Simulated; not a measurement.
## CdIn2S4 (Cadmoindite): how G0W0 depends on its starting point

How much of the starting functional survives in the G0W0 gap of CdIn2S4 (Cadmoindite)?

Program: an electronic-structure code. Level of theory: G0W0 on several functionals, plane waves, PAW. Results are calculated unless marked as measured.

In doubt: masses and optical values from hybrid runs of this build are listed as unsure (steps 3, 4), which bears on the screening that GW takes from such a start.

## Step 1: Starting point

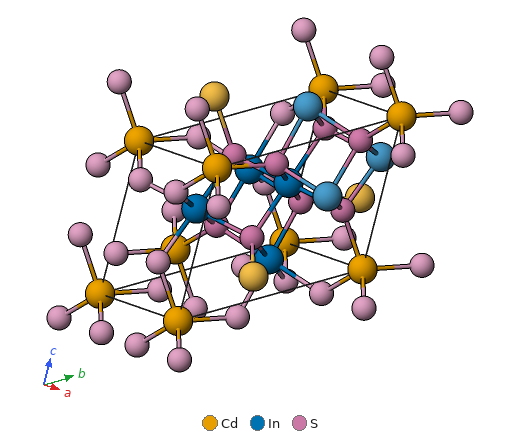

The cell as given, slightly off an axis (cadmium orange, indium blue, sulfur pink). Some periodic images of atoms are drawn too.

The cell and positions come from the Crystallography Open Database and are kept as given unless a step says otherwise. The default PAW set here is soft_2. Its files were made with PBE.

## Step 2: G0W0 on LDA

Now the one-shot GW correction: screening in the RPA, then the self-energy of the levels asked for.

This step: G0W0 on LDA, plane waves, PAW.

File input.yaml:

```yaml
crystal:
  lattice:
    - [0.0, 5.3985, 5.3985]
    - [5.3985, 0.0, 5.3985]
    - [5.3985, 5.3985, 0.0]
  atoms:
    - { symbol: Cd, position: [0.0, 0.0, 0.0] }
    - { symbol: Cd, position: [0.25, 0.25, 0.25] }
    - { symbol: In, position: [0.625, 0.625, 0.625] }
    - { symbol: In, position: [0.125, 0.625, 0.625] }
    - { symbol: In, position: [0.625, 0.625, 0.125] }
    - { symbol: In, position: [0.625, 0.125, 0.625] }
    - { symbol: S, position: [0.386, 0.386, 0.386] }
    - { symbol: S, position: [0.408, 0.864, 0.864] }
    - { symbol: S, position: [0.386, 0.386, 0.842] }
    - { symbol: S, position: [0.864, 0.408, 0.864] }
    - { symbol: S, position: [0.842, 0.386, 0.386] }
    - { symbol: S, position: [0.864, 0.864, 0.864] }
    - { symbol: S, position: [0.386, 0.842, 0.386] }
    - { symbol: S, position: [0.864, 0.864, 0.408] }
kpoints:
  mp_grid: { grid: [2, 2, 2] }
hamiltonian:
  xc: lda
scf:
  occupations: { method: fixed }
gw:
  n_empty_bands: 1059
  ecut_chi: 130.0
  qp_bands: [v4, c4]
  qp_kpoints: band_edges
  screening: { model: contour_deformation }
```

The run is started by

```
$ dft run input.yaml --threads 3 --pin off --max-ram 92160MiB --backend cuda --events-out ev --progress --plain --runs-dir out --devices 1 --max-vram 13GiB
```

Numbers of over 12 decimals in the logs are rounded to 6 here.

Log:

```text
GPUs: using 1 of 1 available (devices: 1).
Engine: dft, x86_64-unknown-linux-gnu
Pseudopotentials: kind: paw
Pseudopotential: Cd, paw, valence charge 20, recommended cutoff 420 eV (normal), Cd.paw
Pseudopotential: In, paw, valence charge 13, recommended cutoff 420 eV (normal), In.paw
Pseudopotential: S, paw, valence charge 6, recommended cutoff 420 eV (normal), S.paw
Functional definition: SPW92
  exchange = slater_x
  correlation = pw_c
device memory: the entry about to start is reckoned to put 4.6 GiB on a device that reports 35.5 GiB free (of which the cap on the GPU budget leaves the run 13.0 GiB)
GPU FFT provider: cuFFT
GPU libraries: cuBLAS 13.8.2, cuFFT 12.4.0, cuSOLVER 12.3.4
Crystal: 14 atoms, lattice volume = 314.666 Å³
Basis set: ecut = 420 eV, 6183 PW (Γ)
Bands: 84, of which v1, the nominal top of the filled ones, is band 70 counted from 1 (69 counted from 0)
Symmetry: 48 space group operations
Space group: Fd-3m (ITA 227), of the structure as read, at distance tolerance 6.8e-5 Å
k-points: 3 of 8
Non-local potential: Cd, projectors of the file, l = 0: 3, l = 1: 2, l = 2: 2, l = 3: 1
Non-local potential: In, projectors of the file, l = 0: 2, l = 1: 2, l = 2: 2, l = 3: 2
Non-local potential: S, projectors of the file, l = 0: 2, l = 1: 2, l = 2: 2
PAW form: soft (Blöchl's): semilocal exchange-correlation on the pseudo side does not see the compensation charge
PAW frozen core: Cd, regenerated for the run's functional, and the local potential with it (the file was generated under x = pbe(κ = 0.804, μ = 0.219515), c = pbe(β = 0.066725))
PAW frozen core: In, regenerated for the run's functional, and the local potential with it (the file was generated under x = pbe(κ = 0.804, μ = 0.219515), c = pbe(β = 0.066725))
PAW frozen core: S, regenerated for the run's functional, and the local potential with it (the file was generated under x = pbe(κ = 0.804, μ = 0.219515), c = pbe(β = 0.066725))
PAW one-centre angular grid: Cd, 590 points (default); XC on 64 Gauss nodes
PAW one-centre angular grid: In, 590 points (default); XC on 64 Gauss nodes
PAW one-centre angular grid: S, 110 points (default); XC on 64 Gauss nodes
Initial density: superposition of atomic densities (neutral atoms: chi_scale 0, normalization atom), corrected by the library's trained network
Initial wavefunctions: pseudopotential atomic-orbital guess
GPU buffer pool allocated for 157464 grid points (all kernels)
GPU transforms: local potential and band sums: pruned to the plane-wave sphere, on 50×54×54
Functional: x = slater, c = lda
SCF iter   1: F=—  HF=-45028.970420 eV  |F-HF|=—  |Δ(HF+E_count)|=         —  Δρ=8.04e-3  dr2=1.53e-1  ethr=1.77e-3  ⟨swp⟩=5.0  Hψ=776  notcnv=0  defer=33
preconditioner: auto → Resta (q_TF=auto, 2.384 Å⁻¹)  ε∞=4.4  [insulator: Δε(μ)=1.116 eV  Ē_g=12.616 eV  n_scr=64 (ndim 8)  ℏωp=23.3 eV  f_vac=0.047  ε∞_Penn≈4.4]
SCF iter   2: F=—  HF=-45028.926904 eV  |F-HF|=—  |Δ(HF+E_count)|=   4.35e-2  Δρ=3.49e-3  dr2=2.94e-2  ethr=1.09e-4  ⟨swp⟩=2.0  Hψ=403  notcnv=0  defer=32
SCF iter   3: F=—  HF=-45028.917480 eV  |F-HF|=—  |Δ(HF+E_count)|=   9.42e-3  Δρ=7.59e-4  dr2=1.29e-3  ethr=2.10e-5  ⟨swp⟩=2.0  Hψ=398  notcnv=0  defer=33
SCF iter   4: F=—  HF=-45028.917188 eV  |F-HF|=—  |Δ(HF+E_count)|=   2.93e-4  Δρ=2.10e-4  dr2=1.28e-4  ethr=9.20e-7  ⟨swp⟩=2.0  Hψ=361  notcnv=0  defer=30
SCF iter   5: F=—  HF=-45028.917182 eV  |F-HF|=—  |Δ(HF+E_count)|=   5.74e-6  Δρ=3.96e-5  dr2=6.96e-6  ethr=9.13e-8  ⟨swp⟩=2.3  Hψ=362  notcnv=0  defer=23
SCF iter   6: F=—  HF=-45028.917184 eV  |F-HF|=—  |Δ(HF+E_count)|=   2.45e-6  Δρ=9.85e-6  dr2=4.74e-7  ethr=4.97e-9  ⟨swp⟩=2.0  Hψ=294  notcnv=0  defer=23
SCF iter   7: F=-45028.917185 eV  HF=-45028.917185 eV  |F-HF|=7.08e-9  |Δ(HF+E_count)|=   1.82e-7  Δρ=2.87e-6  dr2=3.67e-8  ethr=7.14e-11  ⟨swp⟩=12.7  Hψ=1110  notcnv=0
SCF 1 converged in 7 iterations: F = -45028.917185 eV  dr2 = 3.67e-8
  greatest PAW one-centre occupation: 1.000 electrons in one spin orbital (limit 2), on the Cd atom at site 1 (counted from 0), in its partial waves of l = 0
device memory: the entry about to start is reckoned to put 5.6 GiB (of the 5.7 GiB reckoned in all, the device holds 0.1 GiB already) on a device that reports 35.3 GiB free (of which the cap on the GPU budget leaves the run 12.9 GiB)
NSCF: frozen V_eff on 3 k-points
the band table was solved once the SCF had ended and its energy, with any forces and stress, was formed, with the checks that follow a solve (968 applications of the Hamiltonian). They found nothing against the state; the energy, forces and stress were not computed again (output.eigenvalues in the input reference)
device memory: the entry about to start is reckoned to put 9.7 GiB on a device that reports 36.0 GiB free (of which the cap on the GPU budget leaves the run 13.0 GiB)
NSCF: frozen V_eff on 3 k-points
G₀W₀ screening: q 1/3
[... further progress lines ...]
device memory: the entry about to start is reckoned to put 1.4 GiB on a device that reports 50.5 GiB free (of which the cap on the GPU budget leaves the run 13.0 GiB)
NSCF: frozen V_eff on 1 k-points
device memory: the entry about to start is reckoned to put 1.4 GiB on a device that reports 50.7 GiB free (of which the cap on the GPU budget leaves the run 13.0 GiB)
NSCF: frozen V_eff on 1 k-points
SCF converged after 7 iterations
Free energy (F): -45028.917185 eV
Harris-Foulkes:  -45028.917185 eV  (|F-HF|=7.08e-9)
Internal energy: -45028.917185 eV  (E = F + TS)
E sigma→0 (E₀):  -45028.917185 eV
Fermi energy:    6.767296 eV
--- Per-component energies (eV) ---
  E_band       = -1185.018105
  E_kinetic    = 2853.018860
  E_local      = -13928.898625  (includes V_loc(G=0)·N_el)
  E_nonlocal   = 1806.991383
  E_hartree    = 5996.392156
  E_xc         = -1972.991320
  E_vxc        = -1547.199558  (∫ρ·V_xc dr)
  E_paw        = -28521.433172  (= ΣΔE_a)
  E_vpaw       = -2361.716815  (= ΣTr[D̂ρ^β])
  E_aug_tail   = 0.000139  (compensation charges beyond the density's cutoff)
  E_ewald      = -11265.893468
  E_core_change = 3.896863  (= ΣΔE_core)
  E_smearing   = -0.000000  (= −TS)
  E_closure    = 0.000000  (closes the sum)
  Σ components = -45028.917185   (vs F -45028.917185, Δ=0.00e0)
--- Band table (eV) ---
  k-point 0: bands = [... 66 lower, 6.5948, 6.7229, 6.7229, 6.7229, 7.9406, 8.7199, 8.7199, 8.7199, ... 10 higher]
  k-point 1: bands = [... 66 lower, 6.4619, 6.4619, 6.7673, 6.7673, 9.7024, 9.8517, 9.8517, 9.8627, ... 10 higher]
  k-point 2: bands = [... 66 lower, 6.4545, 6.4545, 6.6978, 6.6978, 10.1080, 10.1080, 10.3775, 10.3775, ... 10 higher]
--- G₀W₀: contour deformation, 7 samples at zero and on the imaginary axis and 1 off it, 8 q-points, 1059 empty bands' worth ---
  eigenvalues of the whole cell's RPA ε∞ on this k-mesh (on a slab, of 1 + 4πα/V) = 12.3750, 12.3750, 12.3750; static W/v taken at q = 0 is 0.080808
  bands read: the sum over 1129 bands ends inside a degenerate multiplet in 1 slot, whose members it reads at an even weight; the widest, k=2: bands 1129 to 1130 (counted from 1) at 1/2 each
  gw.qp_kpoints: band_edges: 3 of 3 stored k-points solved, in 1 pass; an edge of the gap read off the rows below is read off those points alone
    ik  band        ε_KS         Σx   Σc(E_QP)       V_xc       Z   E_QP_lin       E_QP  E_QP is
     0    67      6.5948   -19.3614     2.2338   -16.6828  0.7320     6.1440     6.1500  root
     0    68      6.7229   -18.9000     2.2082   -16.2435  0.7315     6.2685     6.2746  root
     0    69      6.7229   -18.9000     2.2082   -16.2435  0.7315     6.2685     6.2746  root
     0    70      6.7229   -18.9000     2.2082   -16.2435  0.7315     6.2685     6.2746  root
     0    71      7.9406   -10.7070    -4.1295   -15.3578  0.7750     8.4686     8.4618  root
     0    72      8.7199    -9.4812    -3.7724   -13.6530  0.7728     9.1231     9.1192  root
     0    73      8.7199    -9.4812    -3.7724   -13.6530  0.7728     9.1231     9.1192  root
     0    74      8.7199    -9.4812    -3.7724   -13.6530  0.7728     9.1231     9.1192  root
     1    67      6.4619   -18.9749     2.2284   -16.3150  0.7345     6.0249     6.0304  root
     1    68      6.4619   -18.9749     2.2284   -16.3150  0.7345     6.0249     6.0304  root
     1    69      6.7673   -19.3045     2.1789   -16.6931  0.7338     6.3294     6.3349  root
     1    70      6.7673   -19.3045     2.1789   -16.6931  0.7338     6.3294     6.3349  root
     1    71      9.7024   -10.1198    -4.2984   -14.9637  0.7636    10.2563    10.2478  root
     1    72      9.8517   -10.0654    -4.2246   -14.7982  0.7620    10.3671    10.3598  root
     1    73      9.8517   -10.0654    -4.2246   -14.7982  0.7620    10.3671    10.3598  root
     1    74      9.8627    -8.4045    -4.3025   -13.1935  0.7711    10.3554    10.3491  root
     2    67      6.4545   -19.0703     2.2028   -16.4351  0.7350     6.0165     6.0221  root
     2    68      6.4545   -19.0703     2.2028   -16.4351  0.7350     6.0165     6.0221  root
     2    69      6.6978   -19.0702     2.2007   -16.4273  0.7323     6.2497     6.2555  root
     2    70      6.6978   -19.0702     2.2007   -16.4273  0.7323     6.2497     6.2555  root
     2    71     10.1080   -10.7336    -4.2593   -15.5137  0.7578    10.6367    10.6288  root
     2    72     10.1080   -10.7336    -4.2593   -15.5137  0.7578    10.6367    10.6288  root
     2    73     10.3775   -10.5267    -4.3289   -15.3882  0.7544    10.9187    10.9100  root
     2    74     10.3775   -10.5267    -4.3289   -15.3882  0.7544    10.9187    10.9100  root
```

The job ended after 35 s (1 × NVIDIA H100 80GB HBM3 (shared by 6 runs) with 3 threads of AMD EPYC 7R13 (Zen 3), shared host; peak memory 2.3 GiB; 41 s of CPU time).

In the SCF lines HF is the Harris–Foulkes energy and dr2 the Hartree energy of the density residual, in eV; the loop may stop once dr2 is under the threshold and the program's other checks hold. Hψ counts applications of the Hamiltonian.

Numbers from this step:

* bands summed: 1129
* RPA ε∞ on this mesh (eigenvalues): 12.37, 12.37, 12.37
* plane waves in the screening matrix: 1067
* q-points in the mesh: 8
* G0W0 gap on the mesh: 2.127 eV
* k of the valence top: 0, 0, -0.5
* k of the conduction bottom: 0, 0, 0
* starting gap on the mesh: 1.173 eV
* Z at the valence top: 0.7338
* Z at the conduction bottom: 0.7750
* least direct G0W0 gap on the computed points: 2.187 eV

The gap on the mesh goes from 1.17 eV to 2.13 eV, a correction of +0.95 eV. Between the two edge states, bare exchange in place of the xc potential would open the gap by 7.26 eV, and correlation takes back 6.31 eV.

## Step 3: G0W0 on HSE06

The same correction from a different start measures what one shot leaves open.

This step: G0W0 on HSE06, plane waves, PAW.

Edit input.yaml of step 2 so:

```diff
@@ -23,3 +23,3 @@
 hamiltonian:
-  xc: lda
+  xc: hse06
 scf:
```

Log:

```text
GPUs: using 1 of 1 available (devices: 1).
[...]
davidson cushion auto → on  (no smearing: the cushion is to keep the highest requested band from converging to the state above it; pin scf.eigensolver.cushion to override)
[...]
GPU FFT provider: cuFFT
GPU libraries: cuBLAS 13.8.2, cuFFT 12.4.0, cuSOLVER 12.3.4
Crystal: 14 atoms, lattice volume = 314.666 Å³
Basis set: ecut = 420 eV, 6183 PW (Γ)
Bands: 84, of which v1, the nominal top of the filled ones, is band 70 counted from 1 (69 counted from 0)
[... 1 set-up line as in the run before ...]
[...]
k-points: 3 of 8
[...]
GPU buffer pool allocated for 157464 grid points (all kernels)
[...]
SCF iter   1: F=—  HF=-46124.577663 eV  |F-HF|=—  |Δ(HF+E_count)|=         —  Δρ=1.16e-3  dr2=3.93e-3  ethr=1.77e-3  ⟨swp⟩=11.7  Hψ=1229  notcnv=0
[...]
SCF iter   3: F=-46124.583848 eV  HF=-46124.583543 eV  |F-HF|=3.05e-4  |Δ(HF+E_count)|=   1.64e-4  Δρ=3.20e-4  dr2=2.14e-4  ethr=1.29e-6  ⟨swp⟩=4.3  Hψ=670  notcnv=0
SCF 1 stopped early in 3 iterations: F = -46124.583848 eV  dr2 = 2.14e-4
[...]
GPU FFT provider: cuFFT
GPU libraries: cuBLAS 13.8.2, cuFFT 12.4.0, cuSOLVER 12.3.4
[...]
GPU buffer pool allocated for 157464 grid points (all kernels)
[...]
Free energy (F): -46153.122933 eV
Frozen-core exchange: fock
[...]
Internal energy: -46153.122933 eV  (E = F + TS)
E sigma→0 (E₀):  -46153.122933 eV
Fermi energy:    6.365572 eV
[...]
--- Band table (eV) ---
  k-point 0: bands = [... 66 lower, 6.1681, 6.3170, 6.3170, 6.3170, 8.9122, 9.4794, 9.4794, 9.4794, ... 2 higher]
  k-point 1: bands = [... 66 lower, 6.0666, 6.0666, 6.3656, 6.3656, 10.6172, 10.7047, 10.7047, 10.7422, ... 2 higher]
  k-point 2: bands = [... 66 lower, 6.0612, 6.0612, 6.2902, 6.2902, 10.9920, 10.9920, 11.2449, 11.2449, ... 2 higher]
  guard bands above this table: 8 of the run's 84 bands. The solve was not asked for them (output.publish_guard_bands: true or output.eigenvalues: true publishes all)
[...]
0    67      6.1681   -19.3509     2.0548   -17.0675  0.7772     5.9389     5.9395  root
     0    68      6.3170   -18.9278     2.0290   -16.6553  0.7770     6.0728     6.0736  root
     0    69      6.3170   -18.9278     2.0290   -16.6553  0.7770     6.0728     6.0736  root
     0    70      6.3170   -18.9278     2.0290   -16.6553  0.7770     6.0728     6.0736  root
     0    71      8.9122   -10.0234    -3.9777   -14.0506  0.8145     8.9617     8.9617  root
     0    72      9.4794    -8.7346    -3.6503   -12.4354  0.8151     9.5299     9.5299  root
     0    73      9.4794    -8.7346    -3.6503   -12.4354  0.8151     9.5299     9.5299  root
     0    74      9.4794    -8.7346    -3.6503   -12.4354  0.8151     9.5299     9.5299  root
[...]
2    71     10.9920   -10.0913    -4.0642   -14.2858  0.8019    11.1224    11.1222  root
     2    72     10.9920   -10.0913    -4.0642   -14.2858  0.8019    11.1224    11.1222  root
     2    73     11.2449    -9.9408    -4.0758   -14.1674  0.7996    11.3960    11.3956  root
     2    74     11.2449    -9.9408    -4.0758   -14.1674  0.7996    11.3960    11.3956  root
```

It took 87 s on 1 × NVIDIA H100 80GB HBM3 (shared by 6 runs) with 3 threads; peak memory 2.5 GiB; 2 min of CPU time.

Numbers from this step:

```yaml
bands_summed: 1129
rpa_eps_infinity_on_this_mesh_eigenvalues: 6.359, 6.359, 6.359
plane_waves_in_the_screening_matrix: 1067
q_points_in_the_mesh: 8
g0w0_gap_on_the_mesh: 2.824 eV
k_of_the_valence_top: 0, 0, -0.5
k_of_the_conduction_bottom: 0, 0, 0
starting_gap_on_the_mesh: 2.547 eV
z_at_the_valence_top: 0.7786
z_at_the_conduction_bottom: 0.8145
least_direct_g0w0_gap_on_the_computed_points: 2.888 eV
```

Against the run with 2×2×2 mesh, 1059 empty bands, screening to 130 eV on LDA, the gap moves by +0.70 eV, while the start moved by +1.37 eV.

## Step 4: G0W0 on PBE0

This step: G0W0 on PBE0, plane waves, PAW.

Edit input.yaml of step 3 so:

```diff
@@ -23,3 +23,3 @@
 hamiltonian:
-  xc: hse06
+  xc: pbe0
 scf:
```

Log:

```text
GPUs: using 1 of 1 available (devices: 1).
[...]
GPU FFT provider: cuFFT
GPU libraries: cuBLAS 13.8.2, cuFFT 12.4.0, cuSOLVER 12.3.4
Crystal: 14 atoms, lattice volume = 314.666 Å³
Basis set: ecut = 420 eV, 6183 PW (Γ)
Bands: 84, of which v1, the nominal top of the filled ones, is band 70 counted from 1 (69 counted from 0)
[... 1 set-up line as in the run before ...]
[...]
k-points: 3 of 8
[...]
0    73      9.8111    -8.6970    -3.5704   -12.0695  0.8280     9.6135     9.6132  root
     0    74      9.8111    -8.6970    -3.5704   -12.0695  0.8280     9.6135     9.6132  root
[...]
2    71     11.3420   -10.0638    -3.9713   -13.9147  0.8155    11.2218    11.2217  root
     2    72     11.3420   -10.0638    -3.9713   -13.9147  0.8155    11.2218    11.2217  root
     2    73     11.6055    -9.9028    -3.9773   -13.7715  0.8135    11.4970    11.4969  root
     2    74     11.6055    -9.9028    -3.9773   -13.7715  0.8135    11.4970    11.4969  root
[key lines of the parts left out:]
Free energy (F): -46150.587226 eV
Fermi energy:    5.991087 eV
```

Elapsed: 91 s, on 1 × NVIDIA H100 80GB HBM3 (shared by 6 runs) with 3 threads; peak memory 2.4 GiB.

Numbers from this step:

```
bands summed                                 : 1129
RPA ε∞ on this mesh (eigenvalues)            : 5.640, 5.640, 5.640
plane waves in the screening matrix          : 1067
G0W0 gap on the mesh                         : 3.023 eV
k of the valence top                         : 0, 0, -0.5
k of the conduction bottom                   : 0, 0, 0
starting gap on the mesh                     : 3.237 eV
least direct G0W0 gap on the computed points : 3.089 eV
```

Against the run with 2×2×2 mesh, 1059 empty bands, screening to 130 eV on HSE06, the gap moves by +0.20 eV, while the start moved by +0.69 eV.

## Step 5: The starts together

All on the 2×2×2 mesh with 1059 empty bands and screening to 130 eV. Times are wall times on 1 × NVIDIA H100 80GB HBM3 (shared by 6 runs) with 3 threads of AMD EPYC 7R13 (Zen 3), shared host, good to a factor of about two.

```csv
start,starting gap (eV),shift (eV),G0W0 gap (eV),RPA ε∞ (harmonic mean),"Z (valence, conduction)",time
LDA,1.17,+0.95,2.13,12.37,"0.73, 0.78",35 s
HSE06,2.55,+0.28,2.82,6.36,"0.78, 0.81",87 s
PBE0,3.24,−0.21,3.02,5.64,"0.79, 0.83",91 s
```

The parts of the quasiparticle energy at the two band edges (eV; QP = start + Σx + Σc − Vxc):

```csv
run,edge,start,Σx,Σc,Vxc,Z,QP
LDA,valence top,6.77,-19.30,2.18,-16.69,0.73,6.33
LDA,conduction bottom,7.94,-10.71,-4.13,-15.36,0.78,8.46
HSE06,valence top,6.37,-19.30,2.01,-17.06,0.78,6.14
HSE06,conduction bottom,8.91,-10.02,-3.98,-14.05,0.81,8.96
PBE0,valence top,5.99,-19.31,1.91,-17.44,0.79,6.03
PBE0,conduction bottom,9.23,-10.01,-3.90,-13.73,0.83,9.05
```

For a hybrid start, Vxc holds its share of exact exchange.

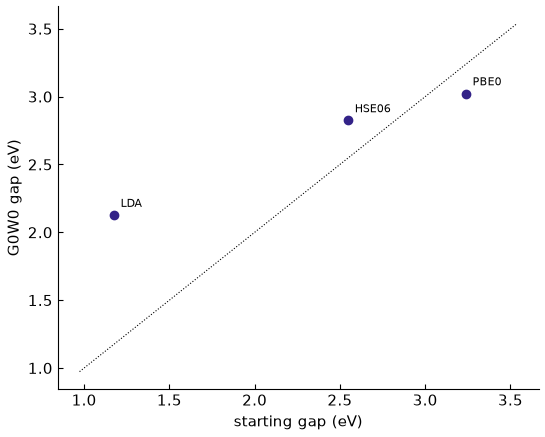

G0W0 gap against starting gap; on the dotted line the correction would vanish.

## Step 6: Summary of results

```
G0W0@LDA     : 2.13 eV (start 1.17 eV)
G0W0@HSE06   : 2.82 eV (start 2.55 eV)
G0W0@PBE0    : 3.02 eV (start 3.24 eV)
known limits : not at the basis limit; no spin-orbit coupling; coarse k mesh
```

In words: The starting gaps span 2.06 eV and the G0W0 gaps 0.90 eV. Between LDA and PBE0, 0.90 eV of the 2.06 eV survives, 43 %. PBE0 screens less than LDA (ε∞ 5.64 against 12.37). Of the 0.90 eV by which its G0W0 gap is higher, the correlation part gives +0.51 eV, and exchange with the one-particle terms, which follow the orbitals, +0.39 eV. On PBE0 the correction is negative: that start lies above its own G0W0 value. The smallest correction, −0.21 eV, is on PBE0, the start nearest to reproducing itself, though another is as near within the errors. Bands and cutoff are finite, so the gap is not at the basis limit. The miss can reach some tenths of an eV and take either sign; the mesh is an error of its own. The 2×2×2 mesh is coarse for this cell (its supercell is 15 Å along the shortest edge). The RPA ε∞ on it, from the LDA start, is 12.37; such meshes misread the long-range screening, most where the gap is narrow. The program warns that the mesh is coarse for exact exchange, which bears on the hybrid start's gap. The many-body steps are scalar-relativistic: spin-orbit coupling is not in them.

[Paths, hosts, dates, memory and timing lines, banners, echoed tables and standing remarks are left out of the program output.]

[Logs are printed without paths, hosts, clocks, repeated set-up lines and the standing remarks that a program may print on its own settings, such as how far it seeks lower states.]

[Runs of the session that timed out or met a known fault of the program may be left out.]

[Cells called generated may have been cut or substituted from an entry of the Crystallography Open Database or the Materials Project.]

[Hosts, paths, dates, database ids (printed as entryN), source tags and the programs' standing remarks are cut or masked in the printed files.]
